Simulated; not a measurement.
# RhGe (P2_13): from the first guess to the electronic structure

What volume does RhGe (P2_13) take, and is it a metal or an insulator at this level? The pressure is brought towards zero step by step, and the electronic structure follows.

Program: an electronic-structure code. Level of theory: DFT PBE, scalar-relativistic, plane waves, PAW. These are calculated values, not measurements.

Spin polarisation is switched off on purpose; where the compound carries moments, volume, stiffness and gap are then not the real material's.

**What was measured.**

From “Superconductivity and Magnetism in Noncentrosymmetric RhGe”, 2015, arxiv:1509.08249, for a powder of RhGe at 300 K: lattice constant a 4.85954 ± 0.00002 Å.

How close the calculation comes is told below.

## 1. The system as given

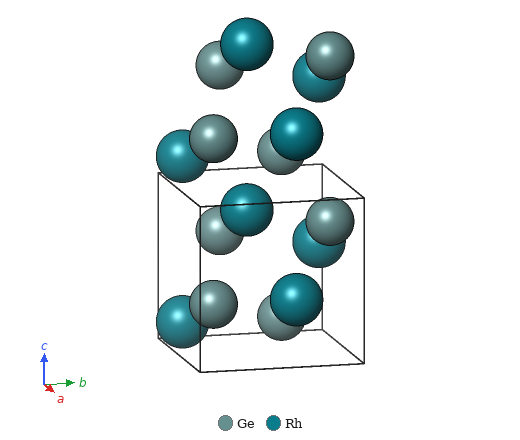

The starting structure, seen slightly off an axis (germanium teal, rhodium blue). 1×1×2 cells are drawn.

Structure file:

```xyz
8
Lattice="4.9084 0.0000 0.0000 0.0000 4.9084 0.0000 0.0000 0.0000 4.9084" Properties=species:S:1:pos:R:3 pbc="T T T"
Ge    0.8162    1.6380    3.2704
Ge    1.6380    3.2704    0.8162
Ge    3.2704    0.8162    1.6380
Ge    4.0922    4.0922    4.0922
Rh    4.3302    3.0324    1.8760
Rh    3.0324    1.8760    4.3302
Rh    1.8760    4.3302    3.0324
Rh    0.5782    0.5782    0.5782
```

## 2. Relaxing cell and atoms

Contents of input.yaml:

```yaml
crystal:
  lattice:
    - [4.90838903, 0.0, 0.0]
    - [0.0, 4.90838903, 0.0]
    - [0.0, 0.0, 4.90838903]
  atoms:
    - { symbol: Ge, position: [0.16628187, 0.33371813, 0.66628187] }
    - { symbol: Ge, position: [0.33371813, 0.66628187, 0.16628187] }
    - { symbol: Ge, position: [0.66628187, 0.16628187, 0.33371813] }
    - { symbol: Ge, position: [0.83371813, 0.83371813, 0.83371813] }
    - { symbol: Rh, position: [0.88220944, 0.61779056, 0.38220944] }
    - { symbol: Rh, position: [0.61779056, 0.38220944, 0.88220944] }
    - { symbol: Rh, position: [0.38220944, 0.88220944, 0.61779056] }
    - { symbol: Rh, position: [0.11779056, 0.11779056, 0.11779056] }
basis:
  ecutwfc: 420
  ecutrho_ratio: 4
kpoints:
  mp_grid: { grid: [8, 8, 8] }
hamiltonian:
  xc: pbe
scf:
  occupations: { method: gaussian, width: 0.05 }
output:
  forces: true
  stress: true
  eigenvalues: true
relax:
  f_tol: 0.01
  max_steps: 60
  cell: { stress_tol: 0.04 }
```

Launch:

```sh
$ dft run input.yaml --threads 2 --pin off --max-ram 5120MiB --backend cpu --events-out ev --progress --plain --runs-dir out
```

Output:

```text
Warning: RAYON_NUM_THREADS=2 ignored (pool sized by the plan → 2); use --threads N
Engine: dft, aarch64-unknown-linux-gnu
Pseudopotentials: kind: paw
Pseudopotential: Ge, paw, valence charge 14, recommended cutoff 420 eV (normal), Ge.paw
Pseudopotential: Rh, paw, valence charge 17, recommended cutoff 420 eV (normal), Rh.paw
Functional definition: PBE
  parameter kappa = 0.804
  parameter beta = 0.06672455060314922
  exchange = pbe_x(kappa = kappa, mu = beta*pi^2/3)
  correlation = pbe_c(beta = beta)
Crystal: 8 atoms, lattice volume = 118.254 Å³
Basis set: ecut = 420 eV, 2325 PW (Γ), exchange–correlation on 72×72×72 points (8 copies of the dense FFT grid, shifted against one another)
Bands: 75, of which v1, the nominal top of the filled ones, is band 62 counted from 1 (61 counted from 0)
Symmetry: 12 space group operations
Space group: P213 (ITA 198), of the structure as read, at distance tolerance 4.9e-5 Å
k-points: 45 of 512 (time reversal used)
Non-local potential: Ge, projectors of the file, l = 0: 2, l = 1: 2, l = 2: 3, l = 3: 1
Non-local potential: Rh, projectors of the file, l = 0: 3, l = 1: 2, l = 2: 2, l = 3: 1
PAW form: soft (Blöchl's): semilocal exchange-correlation on the pseudo side does not see the compensation charge
PAW one-centre angular grid: Ge, 590 points (default); XC on 64 Gauss nodes
PAW one-centre angular grid: Rh, 590 points (default); XC on 64 Gauss nodes
Initial density: superposition of atomic densities (neutral atoms: chi_scale 0, normalization atom), corrected by the library's trained network
Initial wavefunctions: pseudopotential atomic-orbital guess
Functional: x = pbe(κ = 0.804, μ = 0.2195149727645171), c = pbe(β = 0.06672455060314922)
SCF iter   1: F=—  HF=-42795.435384 eV  |F-HF|=—  |Δ(HF+E_count)|=         —  Δρ=8.11e-3  dr2=1.66e-2  ethr=1.77e-3  ⟨swp⟩=5.8  Hψ=11351  notcnv=0  defer=46
preconditioner: auto → Resta (q_TF=auto, 2.750 Å⁻¹)  ε∞=4.7  [insulator: Δε(μ)=0.136 eV  Ē_g=17.074 eV  σ=0.050 eV  W_gap=0.52  n_scr=32 (ndim 8)  ℏωp=32.8 eV  f_vac=0.000  D(μ)=1.18/eV (n_scr^D=6)  ε∞_Penn≈4.7]
SCF iter   2: F=—  HF=-42795.439398 eV  |F-HF|=—  |Δ(HF+E_count)|=   4.01e-3  Δρ=4.25e-3  dr2=4.45e-3  ethr=1.34e-5  ⟨swp⟩=2.0  Hψ=4710  notcnv=0  defer=108
SCF iter   3: F=—  HF=-42795.440250 eV  |F-HF|=—  |Δ(HF+E_count)|=   8.52e-4  Δρ=4.54e-4  dr2=2.15e-4  ethr=3.58e-6  ⟨swp⟩=2.2  Hψ=5892  notcnv=0  defer=108
SCF iter   4: F=—  HF=-42795.440188 eV  |F-HF|=—  |Δ(HF+E_count)|=   6.24e-5  Δρ=1.88e-4  dr2=2.93e-5  ethr=1.73e-7  ⟨swp⟩=2.0  Hψ=4762  notcnv=0  defer=108
SCF iter   5: F=—  HF=-42795.440197 eV  |F-HF|=—  |Δ(HF+E_count)|=   9.74e-6  Δρ=4.84e-5  dr2=1.82e-6  ethr=2.36e-8  ⟨swp⟩=2.0  Hψ=5165  notcnv=0  defer=108
SCF iter   6: F=—  HF=-42795.440196 eV  |F-HF|=—  |Δ(HF+E_count)|=   9.05e-7  Δρ=1.67e-5  dr2=1.72e-7  ethr=1.47e-9  ⟨swp⟩=2.0  Hψ=5088  notcnv=0  defer=108
SCF iter   7: F=-42795.440196 eV  HF=-42795.440196 eV  |F-HF|=5.02e-10  |Δ(HF+E_count)|=   5.24e-9  Δρ=3.48e-6  dr2=7.55e-9  ethr=8.06e-11  ⟨swp⟩=8.1  Hψ=12435  notcnv=0
SCF 1 converged in 7 iterations: F = -42795.440196 eV  dr2 = 7.55e-9
relax step   1: F+E_penalty+E_count = -42795.44019635 eV  Δ(F+E_penalty+E_count) = +0.000e0 eV  max|allowed force component| = 1.248e-1 eV/Å  Δτ_max = 0.0000 Å  P = +4.435 GPa  Ω = 118.254 Å³  (7 SCF iters, dr2 threshold 1.00e-7 eV, accepted)
[... from here on, the SCF cycles and remarks between the steps are left out ...]
relax step   2: F+E_penalty+E_count = -42795.46769328 eV  Δ(F+E_penalty+E_count) = -2.750e-2 eV  max|allowed force component| = 1.001e-2 eV/Å  Δτ_max = 0.0087 Å  P = -1.675 GPa  Ω = 122.554 Å³  energy of the carried Pulay correction = -2.193e-3 eV  (6 SCF iters, dr2 threshold 8.00e-7 eV, accepted)
relax step   3: F+E_penalty+E_count = -42795.47720055 eV  Δ(F+E_penalty+E_count) = -9.507e-3 eV  max|allowed force component| = 2.819e-2 eV/Å  Δτ_max = 0.0081 Å  P = -0.010 GPa  Ω = 121.108 Å³  energy of the carried Pulay correction = -1.464e-3 eV  (6 SCF iters, dr2 threshold 8.00e-7 eV, accepted)
relax step   4: F+E_penalty+E_count = -42795.48034986 eV  Δ(F+E_penalty+E_count) = -3.149e-3 eV  max|allowed force component| = 6.190e-3 eV/Å  Δτ_max = 0.0226 Å  P = -0.037 GPa  Ω = 120.452 Å³  energy of the carried Pulay correction = -1.130e-3 eV  (6 SCF iters, dr2 threshold 4.97e-8 eV, accepted)
relax step   5: F+E_penalty+E_count = -42795.48142849 eV  Δ(F+E_penalty+E_count) = -1.079e-3 eV  max|allowed force component| = 6.223e-3 eV/Å  Δτ_max = 0.0000 Å  P = -0.042 GPa  Ω = 120.452 Å³  stress off target by 4.21e-2 GPa  SCF on the basis re-selected at this cell (its energy is not comparable with the rows above)  (6 SCF iters)
relax step   6: F+E_penalty+E_count = -42795.48148889 eV  Δ(F+E_penalty+E_count) = -6.040e-5 eV  max|allowed force component| = 6.980e-4 eV/Å  Δτ_max = 0.0015 Å  P = +0.001 GPa  Ω = 120.390 Å³  energy of the carried Pulay correction = +3.026e-5 eV  (6 SCF iters, dr2 threshold 4.43e-9 eV, accepted)
relax step   7: F+E_penalty+E_count = -42795.48146395 eV  Δ(F+E_penalty+E_count) = +2.493e-5 eV  max|allowed force component| = 6.977e-4 eV/Å  Δτ_max = 0.0000 Å  P = +0.001 GPa  Ω = 120.390 Å³  stress off target by 5.31e-4 GPa  SCF on the basis re-selected at this cell (its energy is not comparable with the rows above)  (8 SCF iters)
basis re-selected at this cell: Δ(F+E_penalty+E_count) = +2.493e-5 eV, ΔP = +0.000 GPa vs the last step (what re-selecting the basis moved, of the pressure what is left beyond the Pulay correction that the steps carried, after the strain that the cell walked since its last selection, with what the two solves' SCF thresholds leave and, on support functions, any second-order correction that the steps lacked; it is no measure of the basis error at this ecutwfc). This SCF's stress stands 5.31e-4 GPa from its target on what of the cell is left free (relax.cell.stress_tol is 4.00e-2 GPa) and its largest allowed force component is 6.98e-4 eV/Å (relax.f_tol is 1.00e-2 eV/Å): within both
SCF converged after 8 iterations
Free energy (F): -42795.481464 eV
Harris-Foulkes:  -42795.481464 eV  (|F-HF|=7.28e-12)
Internal energy: -42795.479976 eV  (E = F + TS)
E sigma→0 (E₀):  -42795.480720 eV
Entropy (-TS):   -0.001488 eV (-0.186 meV/atom)
Fermi energy:    17.356385 eV
--- Per-component energies (eV) ---
  E_band       = -784.385538
  E_kinetic    = 2753.006883
  E_local      = -14938.747296  (includes V_loc(G=0)·N_el)
  E_nonlocal   = 3100.139777
  E_hartree    = 6012.663394
  E_xc         = -1193.573334
  E_vxc        = -1377.994526  (∫ρ·V_xc dr)
  E_paw        = -22433.953010  (= ΣΔE_a)
  E_vpaw       = -2346.121974  (= ΣTr[D̂ρ^β])
  E_aug_tail   = 0.004811  (compensation charges beyond the density's cutoff)
  E_ewald      = -16095.021201
  E_smearing   = -0.001488  (= −TS)
  E_closure    = 0.000000  (closes the sum)
  Σ components = -42795.481464   (vs F -42795.481464, Δ=0.00e0)
--- Forces (eV/Å), atoms counted from 1 ---
  atom   1  Ge    -0.00069773     0.00069773    -0.00069773
  atom   2  Ge     0.00069773    -0.00069773    -0.00069773
  atom   3  Ge    -0.00069773    -0.00069773     0.00069773
  atom   4  Ge     0.00069773     0.00069773     0.00069773
  atom   5  Rh     0.00009196    -0.00009196     0.00009196
  atom   6  Rh    -0.00009196     0.00009196     0.00009196
  atom   7  Rh     0.00009196     0.00009196    -0.00009196
  atom   8  Rh    -0.00009196    -0.00009196    -0.00009196
  max |Σ_I F_I| component: 1.51e-16 eV/Å
--- Stress (GPa, compression-positive) ---
        0.000531       0.000000       0.000000
        0.000000       0.000531      -0.000000
        0.000000      -0.000000       0.000531
  P = ⅓ Tr σ = 0.0005 GPa (0.005 kbar)
--- Band table (eV; the first three rows and the last of 45) ---
  k-point 0: bands = ["-61.0034", "-60.9872", "-60.9872", "-60.9872", "-28.9888", "-28.9888", "-28.9888", "-28.9720", "-28.9720", "-28.9720", "-28.9137", "-28.9076", "-28.9076", "-28.8775", "-28.8775", "-28.8775", "-7.5217", "-7.5217", "-7.5217", "-7.4984", "-7.4984", "-7.4984", "-7.4666", "-7.4666", "-7.4654", "-7.4654", "-7.4654", "-7.4408", "-7.4408", "-7.4343", "-7.4334", "-7.4334", "-7.4334", "-7.4187", "-7.4187", "-7.4187", "4.9475", "8.6983", "8.6983", "8.6983", "12.3716", "12.3716", "12.3716", "12.9891", "13.2717", "13.2717", "13.2717", "13.6801", "13.6801", "13.6801", "13.9284", "13.9284", "14.9324", "14.9324", "14.9324", "16.1747", "16.1747", "16.2608", "16.2608", "16.2608", "17.1567", "17.1567", "17.1567", "19.3890", "19.3890", "19.3890", "20.6840", "20.6840", "21.5780", "21.5780", "21.5780", "22.0875", "23.7638", "23.7638", "23.7638"]
[... 3 lines left out ...]
--- Relaxed structure (5 steps of the walk, 5 accepted, 2 SCFs on fresh bases) ---
  F+E_penalty+E_count = -42795.48146395 eV   max|allowed force component| = 6.977e-4 eV/Å   (the final SCF, on the basis selected at the relaxed cell)
  cell:  # Å, volume = 120.3899 Å³
    - [4.937760435639425, -1.0271626370065257e-33, -1.79753461476142e-33]
    - [-1.1555579666323415e-33, 4.937760435639425, -2.5679065925163143e-34]
    - [-1.79753461476142e-33, -2.5679065925163143e-34, 4.937760435639425]
  atoms:
    - { symbol: Ge, position: [0.16504656616106825, 0.33495343383893184, 0.6650465661610683] }
    - { symbol: Ge, position: [0.33495343383893184, 0.6650465661610683, 0.16504656616106825] }
    - { symbol: Ge, position: [0.6650465661610683, 0.16504656616106825, 0.33495343383893184] }
    - { symbol: Ge, position: [0.8349534338389317, 0.8349534338389317, 0.8349534338389317] }
    - { symbol: Rh, position: [0.8794480824384694, 0.6205519175615307, 0.3794480824384693] }
    - { symbol: Rh, position: [0.6205519175615307, 0.3794480824384693, 0.8794480824384694] }
    - { symbol: Rh, position: [0.3794480824384693, 0.8794480824384694, 0.6205519175615307] }
    - { symbol: Rh, position: [0.12055191756153075, 0.12055191756153075, 0.12055191756153075] }
```

Run time: 2.6 min. Hardware: 2 threads of Arm Neoverse V2, shared host; peak memory 0.61 GiB.

How the relaxation went:

| step | energy from step 1 (meV/atom) | largest force component (eV/Å) | pressure (GPa) | volume (Å³/atom) |
| --- | --- | --- | --- | --- |
| 1 | 0.0 | 0.125 | 4.43 | 14.782 |
| 2 | -3.4 | 0.010 | -1.68 | 15.319 |
| 3 | -4.6 | 0.028 | -0.01 | 15.139 |
| 4 | -5.0 | 0.006 | -0.04 | 15.056 |
| 5 | -5.2 | 0.006 | -0.04 | 15.056 |
| 6 | -5.2 | 0.001 | 0.00 | 15.049 |
| 7 | -5.2 | 0.001 | 0.00 | 15.049 |

Step 1 is the start. Step 5 repeats a cell on a basis chosen anew, so the energy can jump there without a move. Step 7 repeats the geometry before it on a plane-wave basis chosen anew for the final cell, which leaves the energy as it was. The run keeps the 12 symmetry operations that it found, so it can't reach a distortion that breaks them.

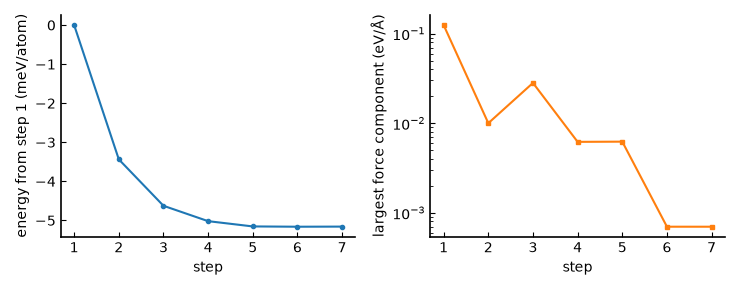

Energy (left) and largest force (right) by step.

This gives: volume 15.049 Å³/atom, pressure 0.00 GPa, metallic.

## 3. The cell, before and after

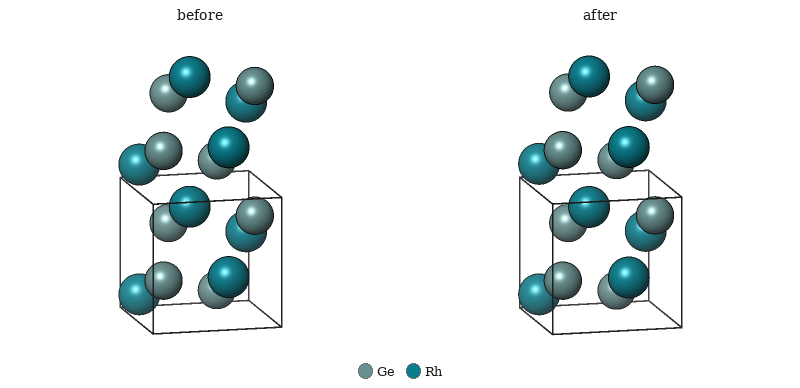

The structure before (left) and after (right), at one scale.

How the cell compares, before and after:

| cell as typed | before | after | change |
| --- | --- | --- | --- |
| a (Å) | 4.908 | 4.938 | +0.6 % |
| b (Å) | 4.908 | 4.938 | +0.6 % |
| c (Å) | 4.908 | 4.938 | +0.6 % |
| volume (Å³/atom) | 14.782 | 15.049 | +1.8 % |
| shortest distance (Å) | 2.415 | 2.443 | +1.1 % |
| space group | P2_13 | P2_13 | same |

[end of part 1 of 2]
